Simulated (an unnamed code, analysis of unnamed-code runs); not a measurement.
# TaAlO4 (C2/m), V_O hop (2.5 Å): barriers by charge state

One jump of O in TaAlO4 (C2/m) at several charges. The case: V_O hop (2.5 Å).

Program: analysis of the unnamed code runs 0.2.0. Level of theory: migration barriers of one hop by charge state from climbing-image bands, LDA; no image-charge correction, which largely cancels along a path. Results are calculated unless marked as measured.

## 1. The starting structure

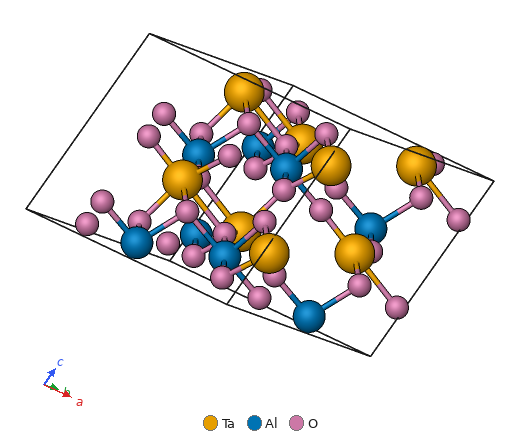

The cell as given, slightly off an axis (tantalum orange, aluminium blue, oxygen pink). Bonds to atoms that aren't drawn are left out.

The cell holds 47 atoms: 8 Ta, 8 Al and 31 O. Cell: a = 7.420 Å, b = 11.800 Å, c = 12.622 Å, α = 35.2°, β = 95.8°, γ = 78.5°. It derives from TaAlO4 (space group C2/m). Nearest the centre at fractional (0.610, 0.562, 0.640): O20 at 1.24 Å, Al16 at 1.49 Å, Ta3 at 1.63 Å, O44 at 2.37 Å, O26 at 2.38 Å, Al10 at 2.43 Å, O36 at 2.44 Å, O39 at 2.75 Å.

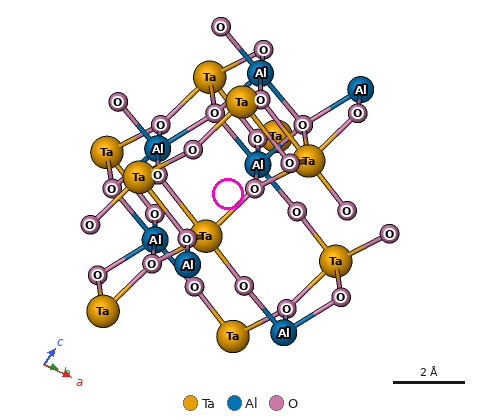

The atoms within 5 Å of the centre. A ring marks the middle of the ideal hop wherever no atom is near it.

Structure file:

```xyz
47
Lattice="-1.9514 3.7499 6.0986 10.1004 0.0000 6.1006 12.0518 3.7499 0.0020" Properties=species:S:1:pos:R:3 pbc="T T T"
Ta    6.8499    1.8750    1.4160
Ta   12.8758    3.7499    1.4170
Ta   10.9244    3.7499    7.5156
Ta   16.9503    5.6249    7.5166
Ta    3.2505    1.8750    4.6846
Ta    9.2763    3.7499    4.6856
Ta    7.3249    3.7499   10.7842
Ta   13.3508    5.6249   10.7852
Al    6.8441    1.8750    5.0082
Al   12.8700    3.7499    5.0092
Al    0.8183    3.7499    5.0071
Al    6.8441    5.6249    5.0082
Al   13.3566    1.8750    7.1930
Al   19.3825    3.7499    7.1941
Al    7.3307    3.7499    7.1920
Al   13.3566    5.6249    7.1930
O    11.4182    1.8750    7.3326
O    17.4441    3.7499    7.3336
O     5.3924    3.7499    7.3316
O    11.4182    5.6249    7.3326
O     8.7825    1.8750    4.8686
O    14.8084    3.7499    4.8696
O     2.7566    3.7499    4.8676
O     8.7825    5.6249    4.8686
O     5.0328    1.8750    5.2826
O    11.0587    3.7499    5.2836
O     9.1073    3.7499   11.3822
O    15.1332    5.6249   11.3832
O     5.0676    1.8750    0.8180
O    11.0935    3.7499    0.8190
O     9.1421    3.7499    6.9176
O    15.1680    5.6249    6.9186
O     3.3979    1.8750    2.8896
O     9.4238    3.7499    2.8906
O     7.4724    3.7499    8.9891
O    13.4983    5.6249    8.9902
O     6.7025    1.8750    3.2110
O    12.7284    3.7499    3.2120
O    10.7770    3.7499    9.3106
O    16.8029    5.6249    9.3116
O    13.2386    1.8750    5.2341
O    19.2645    3.7499    5.2351
O     7.2127    3.7499    5.2331
O    13.2386    5.6249    5.2341
O     6.9622    1.8750    6.9671
O     0.9363    3.7499    6.9661
O     6.9622    5.6249    6.9671
```

The cell's shortest repeat is 7.4 Å.

## 2. The bands

Climbing-image bands with the unnamed code at the zone centre alone, on 4 threads of Arm Neoverse V2, shared host:

| charge | moment (μB) | images | iterations | energies along the band (eV) | time |
| --- | --- | --- | --- | --- | --- |
| +2 | 0 | 5 | 14 | 0.00, 0.11, 0.54, 1.09, 1.26, 1.19, 1.14 | 4 min |
| 0 | 0 | 5 | 14 | 0.00, 0.31, 1.40, 2.23, 1.41, 0.37, 0.06 | 4.2 min |
| +1 | 1 | 5 | 9 | 0.00, 0.24, 1.25, 1.68, 1.34, 0.69, 0.39 | 6.4 min |

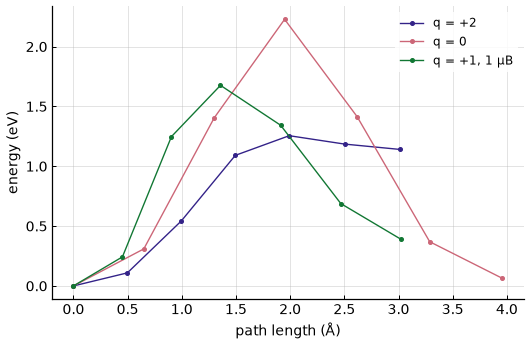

Energy along the path, by charge.

## 3. Barriers and rates

Arrhenius rates with an assumed prefactor of 1e13 per second. Table of hop rate by temperature:

| temperature (K) | charge +2 (1/s) | charge +0 (1/s) | charge +1, moment 1 (1/s) |
| --- | --- | --- | --- |
| 200 | 2.3e-19 | 7.1e-44 | 5.6e-30 |
| 300 | 8.0e-9 | 3.7e-25 | 6.8e-16 |
| 400 | 0.00151 | 8.4e-16 | 7.5e-9 |
| 600 | 284 | 1.9e-6 | 0.0826 |
| 800 | 1.2e5 | 0.0917 | 274 |
| 1000 | 4.7e6 | 58.9 | 35506 |

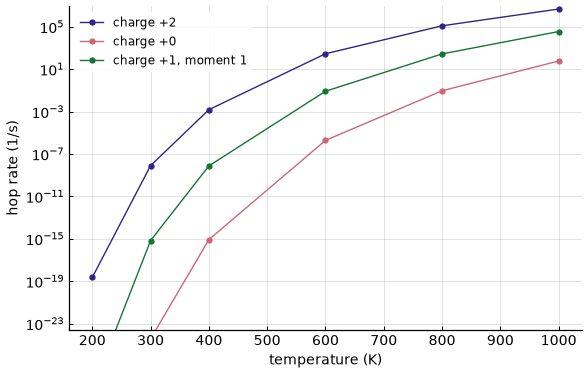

Hop rate, plotted against temperature.

## 4. Summary of results

```json
{"barrier at charge plus 2": "1.26 eV", "barrier at charge 0": "2.23 eV", "barrier at charge plus 1, 1 μB": "1.68 eV"}
```

In words: The barrier is lowest at charge +2 (1.26 eV) and highest at 0 (2.23 eV). No image-charge correction is applied. The order of the top as a saddle was not checked for all atoms, so a bent path could be lower. Limits: sampling at the zone centre alone can move energies of charged and open-shell states by tenths of an eV or more in cells of this size; periodic copies of the defect are only 7.4 Å apart; spin–orbit coupling, which can matter with heavy atoms, is left out.

[Logs are printed without paths, hosts, clocks, repeated set-up lines and the standing remarks that a program may print on its own settings, such as how far it seeks lower states.]

[Hosts, paths, dates, database ids (printed as entryN), source tags and the programs' standing remarks are cut or masked in the printed files.]
